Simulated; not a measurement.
**Geometry relaxation, with input and output: TiSi2 (part 1 of 2)**

System: TiSi2 (6 atoms in the cell).
Method: DFT PBEsol, scalar-relativistic, plane waves, PAW, no spin polarisation.

The structure was made by swapping elements on the sites of another compound; it need not be a known phase. It belongs to a series of runs on one base structure; here: Zr -> Ti on all its sites, cell and atoms relaxed. Figures and captions count atoms from 1; the log counts them from 0 in places.

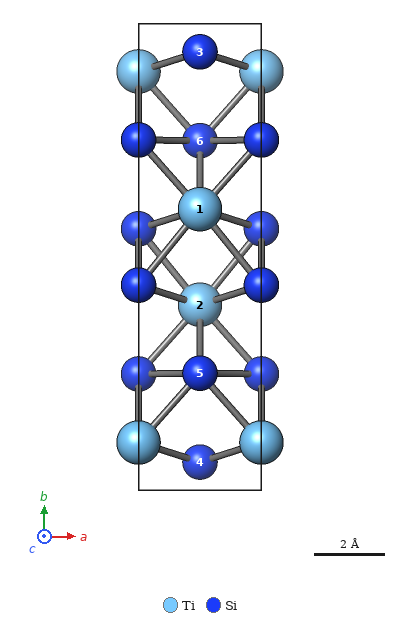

*The starting structure (ball-and-stick view of the cell 2 times as large as that of the calculation, set on its symmetry axes, along the c axis; atoms are numbered from 1 in the order of the input). An atom can appear more than once, as a periodic image.*

**Input**
```yaml
crystal:
  lattice:
    - [1.7568173127, -6.6713111787, 0.0]
    - [1.7568173127, 6.6713111787, 0.0]
    - [0.0, 0.0, 3.5613236842]
  atoms:
    - { symbol: Ti, position: [0.8976286367, 0.1023713633, 0.75] }
    - { symbol: Ti, position: [0.1023713633, 0.8976286367, 0.25] }
    - { symbol: Si, position: [0.5603467515, 0.4396532485, 0.75] }
    - { symbol: Si, position: [0.4396532485, 0.5603467515, 0.25] }
    - { symbol: Si, position: [0.2492058516, 0.7507941484, 0.75] }
    - { symbol: Si, position: [0.7507941484, 0.2492058516, 0.25] }
basis:
  ecutwfc: 420
kpoints:
  mp_grid: { grid: [10, 10, 10] }
hamiltonian:
  xc: pbesol
scf:
  occupations: { method: gaussian, width: 0.1 }
output:
  forces: true
  stress: true
  eigenvalues: true
relax:
  adjacent_minimum: "off"
  f_tol: 0.01
  max_steps: 60
  cell: { stress_tol: 0.1 }
```

Hardware: 2 threads of AMD EPYC (Zen 5), 32 GiB of memory available, shared host.

Launch command:
```bash
dft run input.yaml --threads 2 --pin off --max-ram 5120MiB --backend cpu --events-out ev --progress --plain --runs-dir out
```

**Output**
```
Engine: dft, x86_64-unknown-linux-gnu
Pseudopotentials: kind: paw
Pseudopotential: Ti, paw, valence charge 12, recommended cutoff 420 eV (normal), Ti.paw
Pseudopotential: Si, paw, valence charge 4, recommended cutoff 420 eV (normal), Si.paw
Functional definition: PBEsol
  exchange = pbesol_x
  correlation = pbesol_c
Crystal: 6 atoms, lattice volume = 83.479 Å³
Basis set: ecut = 420 eV, 1625 PW (Γ), exchange–correlation on 96×96×48 points (8 copies of the dense FFT grid, shifted against one another)
Bands: 26, of which v1, the nominal top of the filled ones, is band 20 counted from 1 (19 counted from 0)
Symmetry: 8 space group operations
Space group: Cmcm (ITA 63), of the structure as read, at distance tolerance 4.4e-5 Å
k-points: 186 of 1000
Non-local potential: Ti, projectors of the file, l = 0: 3, l = 1: 2, l = 2: 3, l = 3: 1
Non-local potential: Si, projectors of the file, l = 0: 2, l = 1: 2, l = 2: 2
PAW form: soft (Blöchl's): semilocal exchange-correlation on the pseudo side does not see the compensation charge
PAW frozen core: Ti, regenerated for the run's functional, and the local potential with it (the file was generated under x = pbe(κ = 0.804, μ = 0.2195149727645171), c = pbe(β = 0.06672455060314922))
PAW frozen core: Si, regenerated for the run's functional, and the local potential with it (the file was generated under x = pbe(κ = 0.804, μ = 0.2195149727645171), c = pbe(β = 0.06672455060314922))
PAW one-centre angular grid: Ti, 590 points (default); XC on 64 Gauss nodes
PAW one-centre angular grid: Si, 110 points (default); XC on 64 Gauss nodes
Initial density: superposition of atomic densities (neutral atoms: chi_scale 0, normalization atom), corrected by the library's trained network
Initial wavefunctions: pseudopotential atomic-orbital guess
Functional: x = pbesol(κ = 0.804, μ = 0.12345679012345678), c = pbesol(β = 0.046)
SCF iter   1: F=—  HF=-7437.812114 eV  |F-HF|=—  |Δ(HF+E_count)|=         —  Δρ=5.50e-3  dr2=4.90e-2  ethr=1.77e-3  ⟨swp⟩=6.0  Hψ=24026  notcnv=0
preconditioner: auto → Kerker (q_TF=auto, 2.413 Å⁻¹)  [metal: Δε(μ)=0.007 eV  Ē_g=6.498 eV  σ=0.100 eV  W_gap=0.04  n_scr=18 (ndim 8)  ℏωp=19.9 eV  f_vac=0.000  D(μ)=1.65/eV (n_scr^D=10)]
SCF iter   2: F=—  HF=-7437.806101 eV  |F-HF|=—  |Δ(HF+E_count)|=   6.01e-3  Δρ=2.92e-3  dr2=1.44e-2  ethr=1.22e-4  ⟨swp⟩=1.0  Hψ=6330  notcnv=0
SCF iter   3: F=—  HF=-7437.803659 eV  |F-HF|=—  |Δ(HF+E_count)|=   2.44e-3  Δρ=3.99e-4  dr2=4.66e-4  ethr=3.61e-5  ⟨swp⟩=2.4  Hψ=6123  notcnv=0
SCF iter   4: F=—  HF=-7437.803576 eV  |F-HF|=—  |Δ(HF+E_count)|=   8.28e-5  Δρ=1.35e-4  dr2=2.76e-5  ethr=1.16e-6  ⟨swp⟩=2.1  Hψ=5841  notcnv=0
SCF iter   5: F=—  HF=-7437.803638 eV  |F-HF|=—  |Δ(HF+E_count)|=   6.16e-5  Δρ=3.31e-5  dr2=1.67e-6  ethr=6.90e-8  ⟨swp⟩=2.1  Hψ=6212  notcnv=0
SCF iter   6: F=-7437.803637 eV  HF=-7437.803637 eV  |F-HF|=2.39e-8  |Δ(HF+E_count)|=   2.36e-7  Δρ=7.00e-6  dr2=4.58e-8  ethr=2.50e-10  ⟨swp⟩=7.5  Hψ=23103  notcnv=0
SCF 1 converged in 6 iterations: F = -7437.803637 eV  dr2 = 4.58e-8
  greatest PAW one-centre occupation: 0.999 electrons in one spin orbital (limit 2), on the Ti atom at site 1 (counted from 0), in its partial waves of l = 0
relax step   1: F+E_penalty+E_count = -7437.80363746 eV  Δ(F+E_penalty+E_count) = +0.000e0 eV  max|allowed force component| = 6.513e-2 eV/Å  Δτ_max = 0.0000 Å  P = -0.150 GPa  Ω = 83.479 Å³  (6 SCF iters, dr2 threshold 1.00e-7 eV, accepted)
Crystal: 6 atoms, lattice volume = 83.472 Å³
Basis set: ecut = 420 eV, 1633 PW (Γ), exchange–correlation on 96×96×48 points (8 copies of the dense FFT grid, shifted against one another)
Initial density: handed on by an earlier stage of this run
Initial wavefunctions: those handed on with the density
iter 1 solved again at ethr=4.83e-7 eV; its pass at ethr=3.10e-3 eV (dr2=1.93e-4 eV) is discarded
SCF iter   1: F=—  HF=-7437.804316 eV  |F-HF|=—  |Δ(HF+E_count)|=         —  Δρ=3.95e-4  dr2=2.13e-4  ethr=4.83e-7  ⟨swp⟩=2.1  Hψ=24361  notcnv=0
preconditioner: auto → Kerker (q_TF=auto, 2.413 Å⁻¹)  [metal: Δε(μ)=0.006 eV  Ē_g=6.533 eV  σ=0.100 eV  W_gap=0.04  n_scr=18 (ndim 8)  ℏωp=19.9 eV  f_vac=0.000  D(μ)=1.56/eV (n_scr^D=4)]
SCF iter   2: F=—  HF=-7437.804339 eV  |F-HF|=—  |Δ(HF+E_count)|=   2.32e-5  Δρ=2.06e-4  dr2=6.08e-5  ethr=4.83e-7  ⟨swp⟩=1.3  Hψ=4912  notcnv=0
SCF iter   3: F=—  HF=-7437.804323 eV  |F-HF|=—  |Δ(HF+E_count)|=   1.54e-5  Δρ=5.13e-5  dr2=5.16e-6  ethr=1.52e-7  ⟨swp⟩=2.6  Hψ=6823  notcnv=0
iter 4 did not close the SCF: its close was put off for the readings that it lacked (scf_convergence_deferred on its scf_iter line)
SCF iter   4: F=-7437.804322 eV  HF=-7437.804322 eV  |F-HF|=9.50e-8  |Δ(HF+E_count)|=   1.12e-6  Δρ=1.13e-5  dr2=1.47e-7  ethr=1.29e-8  ⟨swp⟩=2.0  Hψ=6057  notcnv=0
iter 5 did not close the SCF: its close was put off for the readings that it lacked (scf_convergence_deferred on its scf_iter line)
SCF iter   5: F=-7437.804322 eV  HF=-7437.804322 eV  |F-HF|=3.83e-9  |Δ(HF+E_count)|=   2.36e-8  Δρ=2.86e-6  dr2=7.39e-9  ethr=3.67e-10  ⟨swp⟩=2.0  Hψ=6418  notcnv=0
SCF iter   6: F=-7437.804322 eV  HF=-7437.804322 eV  |F-HF|=2.24e-10  |Δ(HF+E_count)|=   1.05e-9  Δρ=5.44e-7  dr2=2.73e-10  ethr=1.85e-11  ⟨swp⟩=1.4  Hψ=13756  notcnv=0
SCF 2 converged in 6 iterations: F = -7437.804322 eV  dr2 = 2.73e-10
relax step   2: F+E_penalty+E_count = -7437.80432224 eV  Δ(F+E_penalty+E_count) = -6.848e-4 eV  max|allowed force component| = 2.966e-2 eV/Å  Δτ_max = 0.0056 Å  P = -0.056 GPa  Ω = 83.472 Å³  energy of the carried Pulay correction = +1.275e-6 eV  (6 SCF iters, dr2 threshold 4.24e-7 eV, accepted)
Crystal: 6 atoms, lattice volume = 83.448 Å³
iter 1 solved again at ethr=1.76e-7 eV; its pass at ethr=3.10e-3 eV (dr2=7.04e-5 eV) is discarded
SCF iter   1: F=—  HF=-7437.804454 eV  |F-HF|=—  |Δ(HF+E_count)|=         —  Δρ=1.75e-4  dr2=7.61e-5  ethr=1.76e-7  ⟨swp⟩=2.0  Hψ=24212  notcnv=0
preconditioner: auto → Kerker (q_TF=auto, 2.414 Å⁻¹)  [metal: Δε(μ)=0.014 eV  Ē_g=6.534 eV  σ=0.100 eV  W_gap=0.08  n_scr=18 (ndim 8)  ℏωp=19.9 eV  f_vac=0.000  D(μ)=1.54/eV (n_scr^D=4)]
SCF iter   2: F=—  HF=-7437.804503 eV  |F-HF|=—  |Δ(HF+E_count)|=   4.83e-5  Δρ=1.04e-4  dr2=2.98e-5  ethr=1.76e-7  ⟨swp⟩=1.0  Hψ=4837  notcnv=0
SCF iter   3: F=—  HF=-7437.804495 eV  |F-HF|=—  |Δ(HF+E_count)|=   7.82e-6  Δρ=1.41e-5  dr2=5.11e-7  ethr=7.44e-8  ⟨swp⟩=2.0  Hψ=6360  notcnv=0
iter 4 did not close the SCF: its close was put off for the readings that it lacked (scf_convergence_deferred on its scf_iter line)
SCF iter   4: F=-7437.804495 eV  HF=-7437.804495 eV  |F-HF|=1.40e-8  |Δ(HF+E_count)|=   1.28e-7  Δρ=5.45e-6  dr2=2.18e-8  ethr=1.28e-9  ⟨swp⟩=2.0  Hψ=6746  notcnv=0
iter 5 did not close the SCF: its close was put off for the readings that it lacked (scf_convergence_deferred on its scf_iter line)
SCF iter   5: F=-7437.804495 eV  HF=-7437.804495 eV  |F-HF|=1.57e-9  |Δ(HF+E_count)|=   4.09e-9  Δρ=1.52e-6  dr2=2.00e-9  ethr=5.45e-11  ⟨swp⟩=2.6  Hψ=8403  notcnv=0
SCF iter   6: F=-7437.804495 eV  HF=-7437.804495 eV  |F-HF|=4.46e-11  |Δ(HF+E_count)|=  5.02e-10  Δρ=2.22e-7  dr2=7.48e-11  ethr=5.01e-12  ⟨swp⟩=1.1  Hψ=14070  notcnv=0
SCF 3 converged in 6 iterations: F = -7437.804495 eV  dr2 = 7.48e-11
relax step   3: F+E_penalty+E_count = -7437.80449483 eV  Δ(F+E_penalty+E_count) = -1.726e-4 eV  max|allowed force component| = 9.305e-3 eV/Å  Δτ_max = 0.0020 Å  P = -0.005 GPa  Ω = 83.448 Å³  energy of the carried Pulay correction = +5.481e-6 eV  (6 SCF iters, dr2 threshold 1.07e-7 eV, accepted)
Crystal: 6 atoms, lattice volume = 83.453 Å³
iter 1 solved again at ethr=4.21e-8 eV; its pass at ethr=3.10e-3 eV (dr2=1.68e-5 eV) is discarded
SCF iter   1: F=—  HF=-7437.804450 eV  |F-HF|=—  |Δ(HF+E_count)|=         —  Δρ=7.46e-5  dr2=1.77e-5  ethr=4.21e-8  ⟨swp⟩=2.7  Hψ=23438  notcnv=0
preconditioner: auto → Kerker (q_TF=auto, 2.414 Å⁻¹)  [metal: Δε(μ)=0.018 eV  Ē_g=6.534 eV  σ=0.100 eV  W_gap=0.10  n_scr=18 (ndim 8)  ℏωp=19.9 eV  f_vac=0.000  D(μ)=1.54/eV (n_scr^D=4)]
SCF iter   2: F=—  HF=-7437.804513 eV  |F-HF|=—  |Δ(HF+E_count)|=   6.32e-5  Δρ=4.24e-5  dr2=6.76e-6  ethr=4.21e-8  ⟨swp⟩=1.1  Hψ=4852  notcnv=0
SCF iter   3: F=—  HF=-7437.804507 eV  |F-HF|=—  |Δ(HF+E_count)|=   6.21e-6  Δρ=8.21e-6  dr2=2.14e-7  ethr=1.69e-8  ⟨swp⟩=2.0  Hψ=6000  notcnv=0
SCF iter   4: F=—  HF=-7437.804508 eV  |F-HF|=—  |Δ(HF+E_count)|=   1.14e-6  Δρ=3.34e-6  dr2=1.14e-8  ethr=5.35e-10  ⟨swp⟩=2.0  Hψ=6230  notcnv=0
SCF iter   5: F=—  HF=-7437.804508 eV  |F-HF|=—  |Δ(HF+E_count)|=   2.07e-9  Δρ=8.05e-7  dr2=5.02e-10  ethr=2.86e-11  ⟨swp⟩=2.1  Hψ=6908  notcnv=0
SCF iter   6: F=-7437.804508 eV  HF=-7437.804508 eV  |F-HF|=1.00e-11  |Δ(HF+E_count)|=  1.16e-10  Δρ=1.52e-7  dr2=1.63e-11  ethr=1.00e-12  ⟨swp⟩=4.0  Hψ=15229  notcnv=0
SCF 4 converged in 6 iterations: F = -7437.804508 eV  dr2 = 1.63e-11
relax step   4: F+E_penalty+E_count = -7437.80450778 eV  Δ(F+E_penalty+E_count) = -1.295e-5 eV  max|allowed force component| = 2.406e-3 eV/Å  Δτ_max = 0.0008 Å  P = +0.001 GPa  Ω = 83.453 Å³  energy of the carried Pulay correction = +4.658e-6 eV  (6 SCF iters, accepted)
Initial wavefunctions: pseudopotential atomic-orbital guess (no wavefunctions were taken with the density)
iter 1 solved again at ethr=5.50e-8 eV; its pass at ethr=3.10e-3 eV (dr2=2.20e-5 eV) is discarded
SCF iter   1: F=—  HF=-7437.804445 eV  |F-HF|=—  |Δ(HF+E_count)|=         —  Δρ=1.98e-5  dr2=7.71e-9  ethr=5.50e-8  ⟨swp⟩=3.1  Hψ=36143  notcnv=0
preconditioner: auto → Kerker (q_TF=auto, 2.414 Å⁻¹)  [metal: Δε(μ)=0.018 eV  Ē_g=6.533 eV  σ=0.100 eV  W_gap=0.10  n_scr=18 (ndim 8)  ℏωp=19.9 eV  f_vac=0.000  D(μ)=1.54/eV (n_scr^D=4)]
SCF iter   2: F=—  HF=-7437.804505 eV  |F-HF|=—  |Δ(HF+E_count)|=   6.05e-5  Δρ=1.00e-5  dr2=1.97e-9  ethr=1.93e-11  ⟨swp⟩=2.9  Hψ=9210  notcnv=0
iter 3 did not close the SCF: its close was put off for the readings that it lacked (scf_convergence_deferred on its scf_iter line)
SCF iter   3: F=-7437.804505 eV  HF=-7437.804505 eV  |F-HF|=2.33e-10  |Δ(HF+E_count)|=   7.90e-9  Δρ=1.55e-6  dr2=8.74e-11  ethr=4.92e-12  ⟨swp⟩=1.1  Hψ=4862  notcnv=0
iter 4 did not close the SCF: its close was put off for the readings that it lacked (scf_convergence_deferred on its scf_iter line)
SCF iter   4: F=-7437.804505 eV  HF=-7437.804505 eV  |F-HF|=1.82e-12  |Δ(HF+E_count)|=  2.00e-10  Δρ=1.07e-7  dr2=3.16e-12  ethr=1.00e-12  ⟨swp⟩=1.0  Hψ=4836  notcnv=0
iter 5 did not close the SCF: its close was put off for the readings that it lacked (scf_convergence_deferred on its scf_iter line)
SCF iter   5: F=-7437.804505 eV  HF=-7437.804505 eV  |F-HF|=2.73e-12  |Δ(HF+E_count)|=  1.82e-12  Δρ=5.66e-8  dr2=1.49e-12  ethr=1.00e-12  ⟨swp⟩=1.0  Hψ=4836  notcnv=0
iter 6 did not close the SCF: its close was put off for the readings that it lacked (scf_convergence_deferred on its scf_iter line)
SCF iter   6: F=-7437.804505 eV  HF=-7437.804505 eV  |F-HF|=0.00e0  |Δ(HF+E_count)|=    0.00e0  Δρ=1.16e-8  dr2=5.66e-14  ethr=1.00e-12  ⟨swp⟩=1.0  Hψ=4836  notcnv=0
SCF iter   7: F=-7437.804505 eV  HF=-7437.804505 eV  |F-HF|=9.09e-13  |Δ(HF+E_count)|=  9.09e-13  Δρ=2.75e-9  dr2=4.95e-15  ethr=1.00e-12  ⟨swp⟩=1.0  Hψ=10518  notcnv=0
SCF 5 converged in 7 iterations: F = -7437.804505 eV  dr2 = 4.95e-15
relax step   5: F+E_penalty+E_count = -7437.80450531 eV  Δ(F+E_penalty+E_count) = +2.465e-6 eV  max|allowed force component| = 2.403e-3 eV/Å  Δτ_max = 0.0000 Å  P = +0.001 GPa  Ω = 83.453 Å³  stress off target by 8.53e-3 GPa  SCF on the basis re-selected at this cell (its energy is not comparable with the rows above)  (7 SCF iters)
```

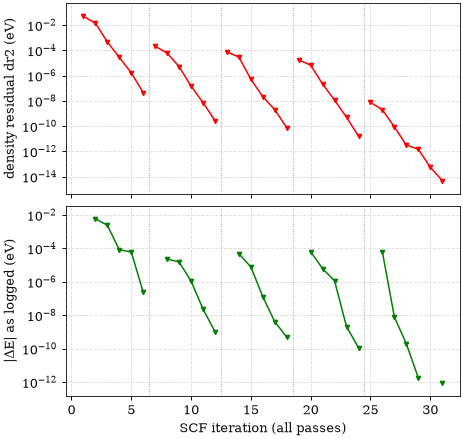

*Convergence of the self-consistent field: density residual dr2 and size of the energy change against the SCF iteration. The dotted lines part the SCF passes of the relaxation: geometry steps, rejected trials and re-solves on a re-selected basis.*

The 5 passes take 6 to 7 iterations each, 31 in all.
